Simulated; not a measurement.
# AlLi+ (quartet): correlated methods under varied settings

Aim: run AlLi+ (quartet) at one geometry under a spread of methods and options, and see what each costs and gives.

The runs use an electronic-structure code, Gaussian basis; the settings change from run to run.

33 further runs of the same task are left out: 9 for a known fault of the program, 8 that didn't finish, 16 set aside as unsound or not needed. Runs told in other sessions of the task aren't counted.

## (1) The geometry

The geometry is a PBE0/def2-TZVP stationary point (not a proven minimum) of the parent state, kept for this charge and spin.

2 atoms, charge 1, spin multiplicity 4.

Atoms are counted from 1 here; the program's logs count them from 0.

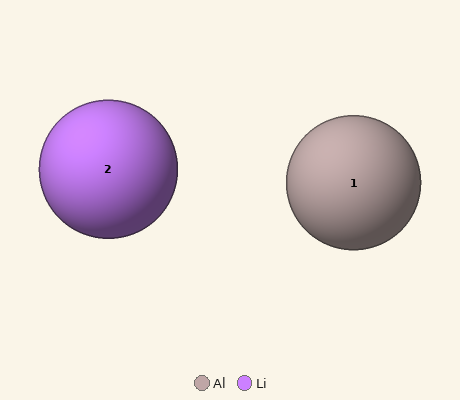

The structure; aluminium light grey, lithium purple; atoms are numbered from 1 in the order of the file.

## (2) NEVPT2(5,7)/def2-SVP

File in.yaml:

```yaml
crystal:
  periodic: [false, false, false]
  atoms:
    - {symbol: Al, position_ang: [0.000000, 0.000000, 0.000000]}
    - {symbol: Li, position_ang: [0.000000, 0.000000, 2.635300]}
basis:
  gaussian: {orbitals: def2-SVP}
total_charge: 1
magnetization: {spin_polarized: false, initial_magnetization: 3}
correlation: {method: sc_nevpt2, electrons: all, active_space: {window: {electrons: 5, orbitals: 7}}}
scf: {lower_state_search: off}
```

Run with:

```bash
> dft run in.yaml --threads 1 --pin off --events-out ev --progress --plain --max-ram 2393MiB
```

What it wrote:

```text
Functional definition: HF
  name "HF"
  cite "Fock, Z. Phys. 61, 126 (1930) doi:10.1007/BF01340294"
  parent pbe
  exchange = exact_x
  correlation = 0
these checks for a lower state are left out or cut short: stability, starts, cluster_reference, orbital_swaps, neighbouring_geometries, increment
287 factors; integrals over basis functions are off by at most 5.3e-4 eV
mean field evaluation 1: about -6773.8261 eV, gradient 4.4e0 eV
mean field evaluation 2: about -6773.8275 eV, gradient 4.4e0 eV
mean field evaluation 4: about -6774.2857 eV, gradient 2.3e-1 eV
mean field evaluation 8: about -6774.2867 eV, gradient 2.5e-6 eV
mean field -6774.28671133 eV, -248.9504448648 hartree, gradient 4.3e-6 eV, S^2 3.750000; 0 other end points of the search recorded, 0 dependent functions left out
reference -6774.28671133 eV, -248.9504448648 hartree; 9, 6 occupied and 18, 21 virtual orbitals, 287 factors
state -6774.41824043 eV, -248.9552784703 hartree
state -6774.41824043 eV, -248.9552784703 hartree; corrected -6774.72006722 eV, -248.9663704000 hartree
Total energy: -6774.72006722 eV, -248.9663704000 hartree
Checks for a lower state left out: stability, starts, cluster_reference, orbital_swaps, neighbouring_geometries, increment
```

It took 1.1 s on 1 thread of Intel Xeon at 2.80GHz, shared host.

From the report: 130 determinants; active occupations 2.00, 1.00, 0.99, 0.99, 0.01, 0.01, 0.00.

## (3) HF (ROHF)/6-31G*

File in.yaml:

```yaml
crystal:
  periodic: [false, false, false]
  atoms:
    - {symbol: Al, position_ang: [0.000000, 0.000000, 0.000000]}
    - {symbol: Li, position_ang: [0.000000, 0.000000, 2.635300]}
basis:
  gaussian: {orbitals: "6-31G*"}
total_charge: 1
magnetization: {spin_polarized: false, initial_magnetization: 3}
hamiltonian: {xc: hf}
scf: {lower_state_search: light}
output: {orbitals: {seedname: orbitals}}
```

The command is unchanged.

What it wrote:

```text
Functional definition: HF
  name "HF"
  cite "Fock, Z. Phys. 61, 126 (1930) doi:10.1007/BF01340294"
  parent pbe
  exchange = exact_x
  correlation = 0
306 factors; integrals over basis functions are off by at most 1.0e-3 eV
mean field evaluation 1: about -6775.7843 eV, gradient 4.6e0 eV
mean field evaluation 2: about -6775.7991 eV, gradient 4.6e0 eV
mean field evaluation 4: about -6776.3657 eV, gradient 2.4e-1 eV
mean field evaluation 8: about -6776.3667 eV, gradient 7.1e-6 eV
mean field evaluation 16: about -6776.3495 eV, gradient 7.3e-1 eV
mean field evaluation 32: about -6775.3908 eV, gradient 1.7e-5 eV
mean field -6776.36666597 eV, -249.0268817881 hartree, gradient 2.3e-5 eV, S^2 3.750000; 4 other end points of the search recorded, 0 dependent functions left out
reference -6776.36666597 eV, -249.0268817881 hartree; 9, 6 occupied and 25, 28 virtual orbitals, 306 factors
Total energy: -6776.36666597 eV, -249.0268817881 hartree
```

Run time: 0.27 s. Hardware: 1 thread of Intel Xeon at 2.80GHz, shared host.

## (4) BCCD(T) on UHF/x2c-TZVPPall

File in.yaml:

```yaml
crystal:
  periodic: [false, false, false]
  atoms:
    - {symbol: Al, position_ang: [0.000000, 0.000000, 0.000000]}
    - {symbol: Li, position_ang: [0.000000, 0.000000, 2.635300]}
basis:
  gaussian: {orbitals: x2c-TZVPPall}
total_charge: 1
magnetization: {spin_polarized: true, initial_magnetization: 3}
correlation: {method: bccd_t, electrons: outside_noble_gas}
scf: {omitted_lower_state_checks: [cluster_reference]}
```

Launched as before.

What it wrote, shortened:

```text
Functional definition: HF
  name "HF"
  cite "Fock, Z. Phys. 61, 126 (1930) doi:10.1007/BF01340294"
  parent pbe
[...]
396 factors; integrals over basis functions are off by at most 7.6e-4 eV
[...]
mean field -6788.70252048 eV, -249.4802160799 hartree, gradient 3.9e-6 eV, S^2 3.750052; 7 other end points of the search recorded, 0 dependent functions left out
6 core orbitals not correlated: weight in the atoms' cores, before any rotation towards them, 1.000 or more for the frozen orbitals, at most 0.000 for the correlated occupied ones
reference -6788.70252048 eV, -249.4802160799 hartree; 3, 0 occupied and 52, 55 virtual orbitals, 396 factors
second order -0.23893446 eV of doubles, -0.00000000 eV of singles
cycle   1  -0.32205304 eV  change   -8.3e-2 eV  update   3.2e-2
[...]
cycle   9  -0.37677783 eV  change    5.2e-7 eV  update   6.5e-7
perturbative correction -0.00331829 eV, -0.0001219448 hartree
Total energy: -6789.08261660 eV, -249.4941843547 hartree
Relativity: scalar
Checks for a lower state left out: cluster_reference
```

It took 1.2 s on 1 thread of Intel Xeon at 2.80GHz, shared host.

From the report: ⟨S²⟩ of the determinant 3.750 (pure quartet: 3.75); correlation -0.3801 eV; largest double amplitude 0.04.

## (5) MRCISD+Q(3,6)/def2-mTZVP

File in.yaml:

```yaml
crystal:
  periodic: [false, false, false]
  atoms:
    - {symbol: Al, position_ang: [0.000000, 0.000000, 0.000000]}
    - {symbol: Li, position_ang: [0.000000, 0.000000, 2.635300]}
basis:
  gaussian: {orbitals: def2-mTZVP}
total_charge: 1
magnetization: {spin_polarized: false, initial_magnetization: 3}
correlation: {method: fic_mrcisd_q, electrons: outside_noble_gas, active_space: {window: {electrons: 3, orbitals: 6}}}
accuracy: high
```

Launched as before.

What it wrote, shortened:

```text
Functional definition: HF
  name "HF"
  cite "Fock, Z. Phys. 61, 126 (1930) doi:10.1007/BF01340294"
  parent pbe
[...]
472 factors; integrals over basis functions are off by at most 3.7e-9 eV
[...]
mean field -6776.66840905 eV, -249.0379706417 hartree, gradient 3.6e-8 eV, S^2 3.750000; 6 other end points of the search recorded, 0 dependent functions left out
reference -6776.66840905 eV, -249.0379706417 hartree; 9, 6 occupied and 21, 24 virtual orbitals, 472 factors
state -6776.75315456 eV, -249.0410849816 hartree
contracted CI cycle   1: correlation 0.00000000 eV, 0.0000000000 hartree, residual 2.04e0 eV
contracted CI cycle   2: correlation -0.10687567 eV, -0.0039276085 hartree, residual 7.43e-1 eV
contracted CI cycle   3: correlation -0.11517134 eV, -0.0042324688 hartree, residual 1.88e-1 eV
contracted CI cycle   4: correlation -0.11564282 eV, -0.0042497951 hartree, residual 4.04e-2 eV
contracted CI cycle   5: correlation -0.11568017 eV, -0.0042511677 hartree, residual 1.25e-2 eV
contracted CI cycle   6: correlation -0.11568288 eV, -0.0042512676 hartree, residual 3.33e-3 eV
contracted CI cycle   7: correlation -0.11568305 eV, -0.0042512736 hartree, residual 8.34e-4 eV
contracted CI cycle   8: correlation -0.11568306 eV, -0.0042512740 hartree, residual 1.91e-4 eV
contracted CI cycle   9: correlation -0.11568306 eV, -0.0042512740 hartree, residual 5.88e-5 eV
contracted CI cycle  10: correlation -0.11568306 eV, -0.0042512740 hartree, residual 1.31e-5 eV
state -6776.75315456 eV, -249.0410849816 hartree; corrected -6776.86931641 eV, -249.0453538512 hartree
Total energy: -6776.86931641 eV, -249.0453538512 hartree
```

It took 1.9 s on 1 thread of Intel Xeon at 2.80GHz, shared host.

From the report: 12 determinants; active occupations 1.00, 1.00, 1.00, 0.00, 0.00, 0.00.

## (6) HF (UHF)/STO-3G

File in.yaml:

```yaml
crystal:
  periodic: [false, false, false]
  atoms:
    - {symbol: Al, position_ang: [0.000000, 0.000000, 0.000000]}
    - {symbol: Li, position_ang: [0.000000, 0.000000, 2.635300]}
basis:
  gaussian: {orbitals: STO-3G}
total_charge: 1
magnetization: {spin_polarized: true, initial_magnetization: 3}
hamiltonian: {xc: hf}
scf: {lower_state_search: light}
output: {orbitals: {seedname: orbitals}}
```

Launched as before.

What it wrote:

```text
Functional definition: HF
  name "HF"
  cite "Fock, Z. Phys. 61, 126 (1930) doi:10.1007/BF01340294"
  parent pbe
  exchange = exact_x
  correlation = 0
151 factors; integrals over basis functions are off by at most 3.3e-4 eV
mean field evaluation 1: about -6694.1467 eV, gradient 4.6e0 eV
mean field evaluation 2: about -6694.2075 eV, gradient 4.5e0 eV
mean field evaluation 4: about -6695.0017 eV, gradient 9.7e-1 eV
mean field evaluation 8: about -6695.0601 eV, gradient 7.5e-2 eV
mean field evaluation 16: about -6694.4924 eV, gradient 2.1e0 eV
mean field evaluation 32: about -6694.4467 eV, gradient 1.6e0 eV
mean field -6695.06054337 eV, -246.0389368937 hartree, gradient 1.0e-5 eV, S^2 3.750036; 0 other end points of the search recorded, 0 dependent functions left out
reference -6695.06054337 eV, -246.0389368937 hartree; 9, 6 occupied and 5, 8 virtual orbitals, 151 factors
Total energy: -6695.06054337 eV, -246.0389368937 hartree
```

Run time: 0.09 s. Hardware: 1 thread of Intel Xeon at 2.80GHz, shared host.

From the report: ⟨S²⟩ of the determinant 3.750 (pure quartet: 3.75).

## (7) CCSDT(Q) on UHF/6-31++G**

File in.yaml:

```yaml
crystal:
  periodic: [false, false, false]
  atoms:
    - {symbol: Al, position_ang: [0.000000, 0.000000, 0.000000]}
    - {symbol: Li, position_ang: [0.000000, 0.000000, 2.635300]}
basis:
  gaussian: {orbitals: "6-31++G**"}
total_charge: 1
magnetization: {spin_polarized: true, initial_magnetization: 3}
correlation: {method: ccsdt_q, electrons: valence, diis_vectors: 1}
accuracy: high
```

Same command.

What it wrote, shortened:

```text
Functional definition: HF
  name "HF"
  cite "Fock, Z. Phys. 61, 126 (1930) doi:10.1007/BF01340294"
  parent pbe
[...]
677 factors; integrals over basis functions are off by at most 3.1e-9 eV
[...]
mean field -6776.38133989 eV, -249.0274210447 hartree, gradient 1.5e-8 eV, S^2 3.750025; 7 other end points of the search recorded, 0 dependent functions left out
determinant -6776.38133989 eV, -249.0274210447 hartree, with singles and doubles -6776.67390220 eV, -249.0381725112 hartree
determinant -6775.40608502 eV, -248.9915810893 hartree, with singles and doubles -6775.70826118 eV, -249.0026858584 hartree
5 core orbitals not correlated: weight in the atoms' cores, before any rotation towards them, 1.000 or more for the frozen orbitals, at most 0.000 for the correlated occupied ones
reference -6776.38133989 eV, -249.0274210447 hartree; 4, 1 occupied and 33, 36 virtual orbitals, 677 factors
second order -0.19850467 eV of doubles, -0.00000000 eV of singles
cycle   1  -0.26134634 eV  change   -6.3e-2 eV  update   2.6e-2
[...]
cycle  21  -0.30118732 eV  change  -1.2e-10 eV  update  2.4e-10
perturbative correction -0.00000152 eV, -0.0000000558 hartree
Total energy: -6776.68252873 eV, -249.0384895303 hartree
```

It took 5.5 s on 1 thread of Intel Xeon at 2.80GHz, shared host.

From the report: ⟨S²⟩ of the determinant 3.750 (pure quartet: 3.75); correlation -0.3012 eV; T1 0.004; largest double amplitude 0.02.

## (8) FCI/cc-pVTZ

File in.yaml:

```yaml
crystal:
  periodic: [false, false, false]
  atoms:
    - {symbol: Al, position_ang: [0.000000, 0.000000, 0.000000]}
    - {symbol: Li, position_ang: [0.000000, 0.000000, 2.635300]}
basis:
  gaussian: {orbitals: cc-pVTZ}
total_charge: 1
magnetization: {spin_polarized: false, initial_magnetization: 3}
correlation: {method: fci, electrons: outside_noble_gas}
```

Same command.

What it wrote, shortened:

```text
Functional definition: HF
  name "HF"
  cite "Fock, Z. Phys. 61, 126 (1930) doi:10.1007/BF01340294"
  parent pbe
[...]
696 factors; integrals over basis functions are off by at most 1.8e-7 eV
[...]
mean field -6777.03723728 eV, -249.0515248293 hartree, gradient 8.1e-6 eV, S^2 3.750000; 6 other end points of the search recorded, 0 dependent functions left out
[...]
6 core orbitals not correlated: weight in the atoms' cores, before any rotation towards them, 1.000 or more for the frozen orbitals, at most 0.000 for the correlated occupied ones
reference -6777.03723728 eV, -249.0515248293 hartree; 3, 0 occupied and 55, 58 virtual orbitals, 696 factors
state -6777.42522572 eV, -249.0657831413 hartree
Total energy: -6777.42522572 eV, -249.0657831413 hartree
```

It took 2.1 s on 1 thread of Intel Xeon at 2.80GHz, shared host.

From the report: 7,728 determinants, symmetry B1.

## (9) CCSDT(Q)/B on UHF/cc-pVDZ

File in.yaml:

```yaml
crystal:
  periodic: [false, false, false]
  atoms:
    - {symbol: Al, position_ang: [0.000000, 0.000000, 0.000000]}
    - {symbol: Li, position_ang: [0.000000, 0.000000, 2.635300]}
basis:
  gaussian: {orbitals: cc-pVDZ}
total_charge: 1
magnetization: {spin_polarized: true, initial_magnetization: 3}
correlation: {method: ccsdt_q_b, electrons: outside_noble_gas, diis_vectors: 4}
output: {forces: true}
```

The command is unchanged.

What it wrote, shortened:

```text
Functional definition: HF
  name "HF"
  cite "Fock, Z. Phys. 61, 126 (1930) doi:10.1007/BF01340294"
  parent pbe
[...]
566 factors; integrals over basis functions are off by at most 1.9e-7 eV
[...]
mean field -6776.83585955 eV, -249.0441243341 hartree, gradient 9.6e-7 eV, S^2 3.750019; 6 other end points of the search recorded, 0 dependent functions left out
determinant -6776.83585955 eV, -249.0441243341 hartree, with singles and doubles -6777.14756285 eV, -249.0555792190 hartree
determinant -6775.84118457 eV, -249.0075707030 hartree, with singles and doubles -6776.18142776 eV, -249.0200744095 hartree
6 core orbitals not correlated: weight in the atoms' cores, before any rotation towards them, 1.000 or more for the frozen orbitals, at most 0.000 for the correlated occupied ones
reference -6776.83585955 eV, -249.0441243341 hartree; 3, 0 occupied and 23, 26 virtual orbitals, 566 factors
second order -0.19527466 eV of doubles, -0.00000000 eV of singles
cycle   1  -0.26956791 eV  change   -7.4e-2 eV  update   3.1e-2
[...]
cycle  10  -0.32036687 eV  change   -1.3e-7 eV  update   1.9e-7
perturbative correction 0.00000000 eV, 0.0000000000 hartree
[...]
Total energy: -6777.15622642 eV, -249.0558975996 hartree
Atom 0 at     0.000000     0.000000     0.000000 Å, force     0.000000    -0.000000    -0.882092 eV/Å
Atom 1 at     0.000000     0.000000     2.635300 Å, force    -0.000000     0.000000     0.882092 eV/Å
Dipole moment:    -0.000000     0.000000     1.413370 e Å
```

Run time: 3.2 s. Hardware: 1 thread of Intel Xeon at 2.80GHz, shared host.

From the report: ⟨S²⟩ of the determinant 3.750 (pure quartet: 3.75); correlation -0.3204 eV; T1 0.004; largest double amplitude 0.04.

## (10) CCSDT(Q) on ROHF/6-31++G**

File in.yaml:

```yaml
crystal:
  periodic: [false, false, false]
  atoms:
    - {symbol: Al, position_ang: [0.000000, 0.000000, 0.000000]}
    - {symbol: Li, position_ang: [0.000000, 0.000000, 2.635300]}
basis:
  gaussian: {orbitals: "6-31++G**"}
total_charge: 1
magnetization: {spin_polarized: false, initial_magnetization: 3}
correlation: {method: ccsdt_q, electrons: valence}
```

Launched as before.

What it wrote, shortened:

```text
Functional definition: HF
  name "HF"
  cite "Fock, Z. Phys. 61, 126 (1930) doi:10.1007/BF01340294"
  parent pbe
[...]
633 factors; integrals over basis functions are off by at most 1.5e-7 eV
[...]
mean field -6776.38001304 eV, -249.0273722839 hartree, gradient 2.0e-6 eV, S^2 3.750000; 7 other end points of the search recorded, 0 dependent functions left out
[...]
determinant -6776.38001304 eV, -249.0273722839 hartree, with singles and doubles -6776.67263686 eV, -249.0381260110 hartree
determinant -6775.40477894 eV, -248.9915330916 hartree, with singles and doubles -6775.70699922 eV, -249.0026394820 hartree
5 core orbitals not correlated: weight in the atoms' cores, before any rotation towards them, 1.000 or more for the frozen orbitals, at most 0.000 for the correlated occupied ones
reference -6776.38001304 eV, -249.0273722839 hartree; 4, 1 occupied and 33, 36 virtual orbitals, 633 factors
second order -0.19851304 eV of doubles, -0.00004739 eV of singles
cycle   1  -0.26141134 eV  change   -6.3e-2 eV  update   2.6e-2
[...]
cycle  10  -0.30125660 eV  change   -9.0e-8 eV  update   2.4e-7
perturbative correction -0.00000151 eV, -0.0000000556 hartree
Total energy: -6776.68127115 eV, -249.0384433153 hartree
```

Wall time 4.2 s (1 thread of Intel Xeon at 2.80GHz, shared host).

From the report: correlation -0.3013 eV; T1 0.004; largest double amplitude 0.02.

## (11) The runs in one table

| level | correlated | functions | energy (eV) | time |
| --- | --- | --- | --- | --- |
| NEVPT2(5,7)/def2-SVP | all | 27 | -6774.7201 | 1.1 s |
| HF (ROHF)/6-31G* |  | 34 | -6776.3667 | 0.27 s |
| BCCD(T) on UHF/x2c-TZVPPall | outside noble gas | 61 | -6789.0826 | 1.2 s |
| MRCISD+Q(3,6)/def2-mTZVP | outside noble gas | 30 | -6776.8693 | 1.9 s |
| HF (UHF)/STO-3G |  | 14 | -6695.0605 | 0.09 s |
| CCSDT(Q) on UHF/6-31++G** | valence | 42 | -6776.6825 | 5.5 s |
| FCI/cc-pVTZ | outside noble gas | 64 | -6777.4252 | 2.1 s |
| CCSDT(Q)/B on UHF/cc-pVDZ | outside noble gas | 32 | -6777.1562 | 3.2 s |
| CCSDT(Q) on ROHF/6-31++G** | valence | 42 | -6776.6813 | 4.2 s |

## (12) Outcome

```
quantity                             value
    runs                                 9
quickest           HF (UHF)/STO-3G, 0.09 s
 slowest  CCSDT(Q) on UHF/6-31++G**, 5.5 s
```

Total energies in different bases, with other cores or another treatment of relativity can't be set against each other. CCSDT(Q) on UHF/6-31++G** took 61 times as long as HF (UHF)/STO-3G; the jobs differ in more than the method.
